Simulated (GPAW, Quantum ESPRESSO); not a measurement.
# TiS2 (P-3m1): the S K absorption edge, part 4 of 4

Do two independent programs agree on the S K edge of TiS2 (P-3m1)? The same cell and functional are run with XSpectra and with GPAW.

Quantum ESPRESSO 7.5 and GPAW 26.7.0; core-hole supercells, plane-wave PAW LDA.

So far. Step 10 (Ground state of the crystal (GPAW)): The mesh shows no gap, so the system is treated as a metal and the core electron is put at the Fermi level (neutral cell). Step 11 (Spectrum without a core hole, S atom 2 (GPAW)): Main maxima below 24 eV (height): 1.5 eV (1.65), 3.5 eV (2.65), 11.3 eV (1.52) and 21.8 eV (1.14). 

The database entry behind the starting cell is an old determination (1949), so it need not match the best structure at ambient conditions.

## (13) Spectrum with XCH, S atom 2 (GPAW)

Level of this step: X-ray absorption from dipole matrix elements to empty bands, plane-wave PAW LDA (GPAW).

The holes are 5.9 Å apart. The excited electron is kept in the cell, where it fills the lowest empty states and screens the hole. After the field has converged, empty bands are computed with the density fixed and the dipole matrix elements are summed.

File xas.py:

```python
import numpy as np
from ase import Atoms
from ase.parallel import parprint, paropen
from gpaw import GPAW, PW, FermiDirac, Mixer, MixerDif, setup_paths
from gpaw.test import gen
setup_paths.insert(0, '.')
gen('S', name='fch1s', xcname='LDA', corehole=(1, 0, 1), write_xml=True)
from gpaw.mpi import world
world.barrier()

atoms = Atoms('Ti3S6',
    cell=[[0, -5.90975736, 0],
     [5.118, -2.95487868, 0],
     [-1.706, 2.95487868, 5.695]],
    scaled_positions=[[0, 0, 0],
     [0.33333333, 0.33333333, 0],
     [0.66666667, 0.66666667, 0],
     [0.91666667, 0.58333333, 0.75],
     [0.25, 0.91666667, 0.75],
     [0.58333333, 0.25, 0.75],
     [0.75, 0.08333333, 0.25],
     [0.08333333, 0.41666667, 0.25],
     [0.41666667, 0.75, 0.25]],
    pbc=True)
atoms.calc = calc = GPAW(legacy_gpaw=True, mode=PW(500, force_complex_dtype=True), xc='LDA', setups={3: 'fch1s'},
    kpts={'size': (4, 4, 4), 'gamma': True}, occupations=FermiDirac(0.1),
    charge=-1, mixer=Mixer(0.1, 5, 50), maxiter=150,
    convergence={'density': 0.0001, 'eigenstates': 1e-6}, txt='scf.txt')
energy = atoms.get_potential_energy() + calc.get_reference_energy()
ef = calc.get_fermi_level()
out = dict(energy=energy, fermi=ef, forces=atoms.get_forces().tolist())
parprint(f'all-electron energy {energy:.4f} eV, Fermi level {ef:.4f} eV')
ev = np.array([[calc.get_eigenvalues(k, s) for k in range(len(calc.get_ibz_k_points()))] for s in range(calc.get_number_of_spins())])
out['homo'], out['lumo'], out['counts'] = ev[ev < ef].max(), ev[ev > ef].min(), sorted(set((ev < ef).sum((0, 2)).tolist()))
out['filled'] = (ev[:, 0] < ef).sum(1).tolist()

from ase.units import Ha
from gpaw.xas import dipole_matrix_elements
nb = int(calc.get_number_of_electrons() / 2) + 120
top, nb = nb, nb + 8 + nb // 12
nscf = calc.fixed_density(kpts={'size': (5, 5, 5), 'gamma': True}, nbands=nb,
    convergence={'bands': top, 'eigenstates': 1e-5}, maxiter=60, txt='nscf.txt')
cell = atoms.cell.array
ops = [cell.T @ U.T @ np.linalg.inv(cell.T) for U in nscf.wfs.kd.symmetry.op_scc]
E = np.arange(-6, 34, 0.1)
fwhm = np.interp(E, [4, 25], [0.9, 3.5])
Y, X, zero, highest = 0, 0, 1e9, 1e9
for spin in range(nscf.get_number_of_spins()):
    wfs = nscf.wfs
    A = dipole_matrix_elements(wfs.setups[3])
    eps = np.zeros((wfs.kd.nibzkpts, nb))
    d = np.zeros((3, A.shape[1], wfs.kd.nibzkpts, nb), complex)
    for kpt in wfs.kpt_u:
        if kpt.s == spin and 3 in kpt.P_ani:
            eps[kpt.k] = kpt.eps_n * Ha
            d[:, :, kpt.k] = (kpt.weight * wfs.nspins / 2) ** 0.5 * np.inner(A, kpt.P_ani[3])
    world.sum(eps)
    world.sum(d)
    T = np.einsum('amkn,bmkn->abkn', d, d.conj()).real
    T = sum(np.einsum('ai,ijkn,bj->abkn', R, T, R) for R in ops) / len(ops)
    empty = eps > ef
    zero, highest = min(zero, eps[empty].min()), min(highest, eps[:, top - 1].min())
    lines = [(eps, T, empty)] if spin == 0 else lines + [(eps, T, empty)]
for eps, T, empty in lines:
    f = np.einsum('aakn->akn', T).reshape(3, -1)
    x = eps.ravel() - zero
    w = np.interp(x, E, fwhm) / 2.35482
    g = np.exp(-0.5 * ((E[:, None] - x) / w) ** 2) / (w * (2 * np.pi) ** 0.5)
    Y = Y + (f * empty.ravel()) @ g.T
    X = X + (f * ~empty.ravel()) @ g.T
out.update(E=E.round(2).tolist(), xas=Y.tolist(), xes=X.tolist(), zero=zero, valid=highest - zero, nk=len(eps), nb=nb)
for i in range(0, len(E), 10):
    parprint(f'{E[i]:7.2f}', *(f'{v:10.3e}' for v in Y[:, i]))
import json
with paropen('out.json', 'w') as f:
    json.dump(out, f)
```

Command:

```
> OMP_NUM_THREADS=1 mpirun -n 4 gpaw python xas.py
```

Numbers of over 12 decimals in the logs are rounded to 6 here.

The program printed:

```text
Input parameters:
  charge: -1
  convergence: {density: 0.0001,
                eigenstates: 1e-06}
  kpts: {gamma: True,
         size: (4, 4, 4)}
  maxiter: 150
  mixer: {backend: pulay,
          beta: 0.1,
          method: separate,
          nmaxold: 5,
          weight: 50}
  mode: {ecut: 500.0,
         force_complex_dtype: True,
         name: pw}
  occupations: {fixmagmom: False,
                name: fermi-dirac,
                width: 0.1}
  setups: {3: fch1s}

Initialize ...

[... PAW data sets ...]

Reference energy: -131984.320973  # eV

Spin-paired calculation

[... convergence settings ...]
Symmetries present (total): 1
  [... symmetry matrices ...]

64 k-points: 4 x 4 x 4 Monkhorst-Pack grid + [1/8,1/8,1/8]
36 k-points in the irreducible part of the Brillouin zone
       k-points in crystal coordinates                weights
   0:     0.00000000    0.00000000    0.00000000          1/64
   1:     0.00000000    0.00000000    0.25000000          2/64
   2:     0.00000000    0.00000000    0.50000000          1/64
   3:     0.00000000    0.25000000   -0.25000000          2/64
   4:     0.00000000    0.25000000    0.00000000          2/64
   5:     0.00000000    0.25000000    0.25000000          2/64
   6:     0.00000000    0.25000000    0.50000000          2/64
   7:     0.00000000    0.50000000    0.00000000          1/64
   8:     0.00000000    0.50000000    0.25000000          2/64
   9:     0.00000000    0.50000000    0.50000000          1/64
          ...
  35:     0.50000000    0.50000000    0.50000000          1/64

Wave functions: Plane wave expansion
  Cutoff energy: 500.000 eV
  Number of coefficients (min, max): 4362, 4400
  Pulay-stress correction: 0.000000 eV/Ang^3 (de/decut=0.000000)
  Using FFTW library
  Wavefunction extrapolation:
    Improved wavefunction reuse through dual PAW basis

Occupation numbers: Fermi-Dirac:
  width: 0.1000  # eV

Eigensolver
   Davidson(niter=2)

Densities:
  Coarse grid: 32*32*35 grid
  Fine grid: 64*64*70 grid
  Total Charge: 0.000000

Density mixing:
  Method: separate
  Backend: pulay
  Linear mixing parameter: 0.1
  old densities: 5
  Width of damping distribution: 1.1
  Damping of long wavelength oscillations: 50

[... Hamiltonian set-up ...]
Number of atoms: 9
Number of atomic orbitals: 63
Number of bands in calculation: 48
Number of valence electrons: 73
Bands to converge: occupied

... initialized

Initializing position-dependent things.

Density initialized from atomic densities
Creating initial wave functions:
  48 bands from LCAO basis set

         S        S

            S
              S
        S  Ti    S

             Ti
               Ti

Atomic positions and initial magnetic moments

Positions:
   0 Ti     0.000000    0.000000    0.000000    ( 0.0000,  0.0000,  0.0000)
   1 Ti     1.706000   -2.954879    0.000000    ( 0.0000,  0.0000,  0.0000)
   2 Ti     3.412000   -5.909757    0.000000    ( 0.0000,  0.0000,  0.0000)
   3 S      1.706000   -4.924798    4.271250    ( 0.0000,  0.0000,  0.0000)
   4 S      3.412000   -1.969919    4.271250    ( 0.0000,  0.0000,  0.0000)
   5 S      0.000000   -1.969919    4.271250    ( 0.0000,  0.0000,  0.0000)
   6 S     -0.000000   -3.939838    1.423750    ( 0.0000,  0.0000,  0.0000)
   7 S      1.706000   -0.984960    1.423750    ( 0.0000,  0.0000,  0.0000)
   8 S      3.412000   -3.939838    1.423750    ( 0.0000,  0.0000,  0.0000)

Unit cell:
           periodic     x           y           z      points  spacing
  1. axis:    yes    0.000000   -5.909757    0.000000    32     0.1532
  2. axis:    yes    5.118000   -2.954879    0.000000    32     0.1532
  3. axis:    yes   -1.706000    2.954879    5.695000    35     0.1627

  Lengths:   5.909757   5.909757   6.638883
  Angles:  116.428887 116.428887  60.000000

Effective grid spacing dv^(1/3) = 0.1688

iter:   1   -78.374282
iter:   2   -76.820814   -0.81  -1.20
iter:   3   -75.263709   -1.07  -1.24
iter:   4   -74.821059   -1.44  -1.36
iter:   5   -74.762307   -1.45  -1.53
iter:   6   -74.734230   -2.22  -1.77
iter:   7   -74.735973c  -2.97  -2.22
iter:   8   -74.726558c  -2.85  -2.38
iter:   9   -74.726251c  -3.97  -2.77
iter:  10   -74.725769c  -4.39  -2.83
iter:  11   -74.725632c  -4.41  -2.93
iter:  12   -74.725544c  -5.20  -3.27
iter:  13   -74.725521c  -5.54  -3.42
iter:  14   -74.725517c  -5.82  -3.54
iter:  15   -74.725511c  -6.39c -3.64
iter:  16   -74.725508c  -6.52c -3.72
iter:  17   -74.725507c  -6.60c -3.96
iter:  18   -74.725504c  -6.78c -4.27c

Converged after 18 iterations.

Dipole moment: (0.026145, -0.538641, 0.224871) |e|*Ang

Energy contributions relative to reference atoms: (reference = -131984.320973)

Kinetic:        +64.405128
Potential:      -74.980502
External:        +0.000000
XC:             -64.044820
Entropy (-ST):   -0.153426
Local:           -0.028596
SIC:             +0.000000
--------------------------
Free energy:    -74.802217
Extrapolated:   -74.725504

Showing only first 2 kpts
 Kpt  Band  Eigenvalues  Occupancy
  0    34      5.36264    1.99140
  0    35      5.36265    1.99140
  0    36      6.14228    0.17387
  0    37      6.14239    0.17370

  1    34      5.27195    1.99652
  1    35      5.29944    1.99542
  1    36      6.13219    0.19058
[...]
Fermi level: 5.90712

No gap
No difference between direct/indirect transitions

Forces in eV/Ang:
  0 Ti    0.98860   -0.57767    0.53844
  1 Ti   -0.99456   -0.56734    0.53844
  2 Ti    0.00596    1.14497    0.53847
  3 S    -0.00000    0.00001   -0.51658
  4 S    -0.00001   -0.00002    0.32781
  5 S     0.00001   -0.00002    0.30424
  6 S     0.01575    0.04959   -0.57742
  7 S    -0.05080   -0.01111   -0.57742
  8 S     0.03505   -0.03841   -0.57740
Scalar-relativistic atomic LDA calculation for S (Sulfur, Z=16)
Core hole in 1s state (1s occupation: 1.0)
450 radial gridpoints.
|------------------------------------------------|
|------------------------------------------------|
[... the atom generator's iteration count ...]

Energy contributions:
-------------------------
Kinetic:     +307.027779
XC:           -20.036781
Potential:   -593.463960
-------------------------
Total:       -306.472962

state      eigenvalue         ekin         rmax
-----------------------------------------------
1s^1.0 :   -94.587655   125.271961        0.063
2s^2.0 :    -9.346963    20.537295        0.374
2p^6.0 :    -7.528664    20.376522        0.303
3s^2.0 :    -1.141348     3.532854        1.290
3p^4.0 :    -0.722112     2.839097        1.384
-----------------------------------------------
(units: Bohr and Hartree)

Generating PAW setup
Kinetic energy of the core from tauc = 289.375410
Cutoffs:
rc(s)=1.840
rc(p)=1.850
rc(d)=1.700
rc(vbar)=1.720
rc(comp)=1.430
rc(nct)=1.850

Kinetic energy of the core states: 288.605682
Charge: 1.0
Core electrons: 9.0
Valence electrons: 6.0
Pseudo-core charge: 0.024693
Shape function alpha=4.890
Pseudo-electron charge 6.344591
state    eigenvalue         norm
--------------------------------
3s(2) :    -1.141348     1.235204
*s    :    -0.141348
3p(4) :    -0.722112     0.962372
*p    :     0.277888
*d    :     0.000000
--------------------------------

Diagonalizing with gridspacing h=0.050

state   all-electron     PAW
-------------------------------
3s:      -1.141348    -1.142157
3p:      -0.722112    -0.722797
*d:                   -0.153507
*f:                   -0.016109
-------------------------------
all-electron energy -132059.0465 eV, Fermi level 5.9071 eV
[...]
31.00  1.963e-06  1.963e-06  2.355e-06
  32.00  2.093e-06  2.093e-06  2.691e-06
  33.00  2.305e-06  2.305e-06  3.004e-06
```

The S K spectrum, S atom 2, excited-electron core hole (neutral cell) (energy from the lowest empty level; intensity scaled to a mean of 1 over the first 20 eV; polarised curves are means over the symmetry-equivalent atoms):

```csv
E (eV),isotropic,ε ⊥ c,ε ∥ c
-2.0,0.00,0.00,0.00
-0.5,0.07,0.07,0.09
1.0,1.32,1.47,1.03
2.5,1.75,1.96,1.34
4.0,0.26,0.15,0.47
5.5,0.14,0.11,0.21
7.0,0.93,0.86,1.07
8.5,1.54,1.59,1.44
10.0,1.60,1.68,1.44
11.5,1.28,1.28,1.30
13.0,0.86,0.89,0.80
14.5,0.72,0.75,0.68
16.0,0.86,0.86,0.87
17.5,0.97,0.94,1.04
19.0,1.06,1.03,1.14
20.5,1.18,1.20,1.15
22.0,1.10,1.13,1.02
23.5,0.87,0.87,0.86
25.0,0.74,0.74,0.76
26.5,0.76,0.78,0.72
28.0,0.79,0.81,0.74
29.5,0.79,0.79,0.79
31.0,0.85,0.80,0.96
```

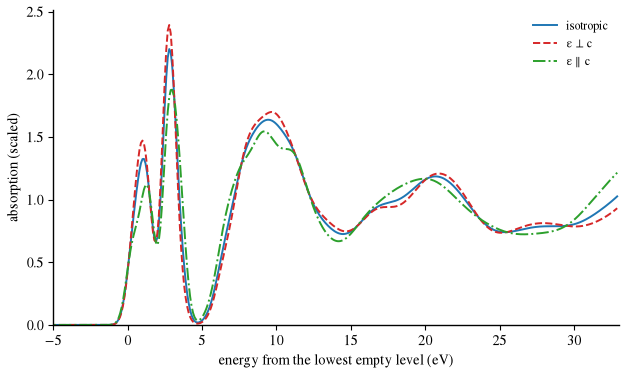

The S K edge, S atom 2, excited-electron core hole (neutral cell): main maxima at 1.1, 2.8 and 9.4 eV.

Main maxima below 24 eV (height): 1.1 eV (1.32), 2.8 eV (2.20), 9.4 eV (1.64) and 20.7 eV (1.18). 

The total-energy difference is 2472.76 eV. With the free-atom term of -16.82 eV for this edge, the photon energy is 2455.94 eV.

## (14) The two programs side by side

The line shapes differ (Lorentzian half width 0.4 eV up to 4 eV, rising linearly to 1.75 eV at 25 eV (not a setting of the program: the run's 0.4 eV curve was folded afterwards with a further Lorentzian above 4 eV), against Gaussian full width 0.9 eV up to 4 eV, rising linearly to 3.5 eV at 25 eV), so both get a further Gaussian of 1.5 eV full width before they are compared; the Lorentzian tails remain.

```csv
E (eV),XSpectra,GPAW
-2.00,0.09,0.00
-1.25,0.16,0.04
-0.50,0.34,0.24
0.25,0.67,0.68
1.00,0.94,1.01
1.75,1.06,1.13
2.50,1.25,1.40
3.25,1.13,1.24
4.00,0.68,0.55
4.75,0.42,0.17
5.50,0.47,0.23
6.25,0.69,0.54
7.00,0.97,0.92
7.75,1.21,1.27
8.50,1.37,1.49
9.25,1.44,1.59
10.00,1.43,1.57
10.75,1.35,1.46
11.50,1.22,1.27
12.25,1.07,1.05
13.00,0.96,0.88
13.75,0.88,0.78
14.50,0.86,0.75
15.25,0.87,0.79
16.00,0.91,0.86
16.75,0.95,0.93
17.50,0.97,0.97
18.25,1.00,1.01
19.00,1.03,1.07
19.75,1.06,1.13
20.50,1.07,1.16
21.25,1.05,1.15
22.00,1.01,1.08
22.75,0.94,0.98
23.50,0.87,0.88
24.25,0.82,0.80
25.00,0.80,0.76
25.75,0.79,0.75
26.50,0.80,0.76
27.25,0.80,0.78
28.00,0.81,0.78
28.75,0.82,0.79
29.50,0.83,0.80
30.25,0.85,0.82
31.00,0.89,0.86
31.75,0.93,0.92
```

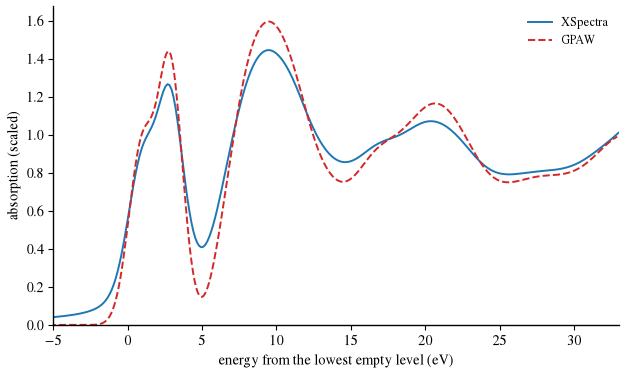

XSpectra and GPAW after a common extra broadening.

```csv
,XSpectra,GPAW
k mesh of the spectrum,6×6×6,5×5×5
cutoff (eV),707,500
"highest intensity below 16 eV after the common broadening, eV (height)",9.5 (1.44),9.5 (1.59)
"zero, corrected photon energy (eV)",2456.4,2455.9
"core time, hole field and spectrum",33 min,-
```

## (15) With and without the hole

XSpectra's curves. Both curves are counted from their own zero, so only the shift of weight within the empty states shows.

```csv
E (eV),no hole,XCH
-2.0,0.07,0.06
-1.0,0.13,0.12
0.0,0.50,0.49
1.0,1.11,1.10
2.0,1.08,0.80
3.0,1.65,1.58
4.0,1.30,0.45
5.0,0.31,0.23
6.0,0.28,0.45
7.0,0.57,0.93
8.0,0.91,1.32
9.0,1.25,1.54
10.0,1.35,1.59
11.0,1.45,1.53
12.0,1.52,1.10
13.0,1.15,0.93
14.0,0.91,0.78
15.0,0.80,0.78
16.0,0.77,0.92
17.0,0.87,1.04
18.0,1.04,0.95
19.0,0.90,1.07
20.0,1.05,1.27
21.0,1.25,1.28
22.0,1.20,1.22
23.0,1.25,1.01
24.0,0.83,0.73
25.0,0.83,0.78
26.0,0.71,0.79
27.0,0.75,0.84
28.0,0.85,0.85
29.0,0.76,0.81
30.0,0.69,0.80
31.0,0.72,0.86
32.0,0.81,1.04
```

With each curve scaled to its own mean, the area from −2 to 6 eV with the hole is 5.0 against 6.2, and the centre of weight from −1 to 20 eV moves by +0.4 eV (first and strongest maxima below 20 eV: 1.5 eV (1.40), 3.3 eV (2.07) and 11.6 eV (1.64) without the hole, 1.1 eV (1.12), 2.8 eV (1.74), 9.8 eV (1.63) and 11.0 eV (1.53) with it): the near-edge weight falls against the higher-lying part.

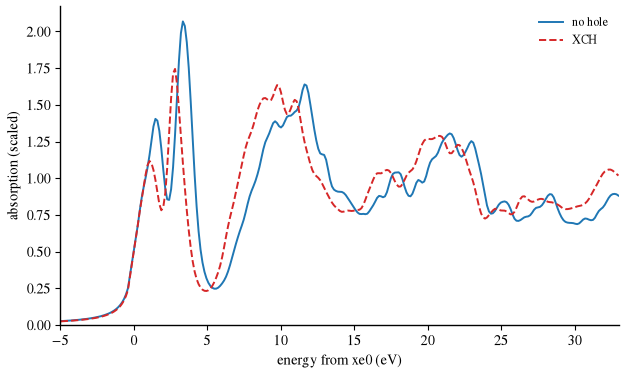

The S K edge with and without the core hole, each from its own zero; the highest intensity below 16 eV lies at 2.8 eV with the hole.

## (16) What came out

- absorber and edge: S K, atom 2 of the ground-state input (counted from 1)
- surroundings: 3 Ti at 2.43 Å (pyramidal, site symmetry 3m)
- highest intensity below 16 eV (XSpectra, narrow line): 2.8 eV above the zero, height 1.74
- photon energy of the zero, with the added terms: 2456.4 eV (raw 2473.2 eV; LDA puts this hole about 9 eV below PBE, itself good to a few eV)

What this shows: The two programs agree on the overall shape: 13 % r.m.s. remains over the first 14 eV after a relative shift of 0.0 eV, and their photon-energy zeros differ by 0.5 eV. What differs may come from the PAW partial waves, meshes, cutoffs and line shapes. In XSpectra the S K edge of atom 2, with 3 Ti at 2.43 Å (pyramidal, site symmetry 3m), has its highest intensity of the first 16 eV at 2.8 eV above the zero, near 2459 eV in photon energy (LDA puts this hole about 9 eV below PBE, itself good to a few eV), 1.7 times the mean level of the first 20 eV (Lorentzian half width 0.4 eV). In XSpectra: With each curve scaled to its own mean, the area from −2 to 6 eV with the hole is 5.0 against 6.2, and the centre of weight from −1 to 20 eV moves by +0.4 eV (first and strongest maxima below 20 eV: 1.5 eV (1.40), 3.3 eV (2.07) and 11.6 eV (1.64) without the hole, 1.1 eV (1.12), 2.8 eV (1.74), 9.8 eV (1.63) and 11.0 eV (1.53) with it): the near-edge weight falls against the higher-lying part. In GPAW: With each curve scaled to its own mean, the area from −2 to 6 eV with the hole is 5.0 against 6.5, and the centre of weight from −1 to 20 eV moves by +0.4 eV (first and strongest maxima below 20 eV: 1.5 eV (1.65), 3.5 eV (2.65) and 11.3 eV (1.52) without the hole, 1.1 eV (1.32), 2.8 eV (2.20) and 9.4 eV (1.64) with it): the near-edge weight falls against the higher-lying part. In XSpectra, at the S K edge of atom 2 polarisation matters most near 2.7 eV, where the curves differ by 0.4 on this scale. 3 further runs of this session are left out of this account as redundant. The unit cell's mesh shows no gap over 0.35 eV. That is right for a metallic compound; for a small-gap or correlated insulator it would be the fault of the functional or of the assumed magnetic order, and the hole would be screened too well. The holes are only 5.9 Å apart, so the shape is probably not converged with cell size; no larger cell was run here. Lifetime broadening is put in by hand, and intensities beyond about 20 eV depend on it and on the partial waves. The structure is a published determination, not relaxed.

[Banner, clock and machine lines of the logs are left out without a mark of their own.]

[Logs are printed without paths, hosts, clocks, repeated set-up lines and the standing remarks that a program may print on its own settings, such as how far it seeks lower states.]

[Hosts, paths, dates, database ids (printed as entryN), source tags and the programs' standing remarks are cut or masked in the printed files.]

[Lists of maxima count a maximum above −3 eV only where it reaches 4 % of the highest in the window and stands out from its surroundings by 2 % of it (1.5 % where it reaches 55 %); shoulders and weaker maxima are passed over, and of the rest the first, up to two pre-edge ones and the few strongest are named.]
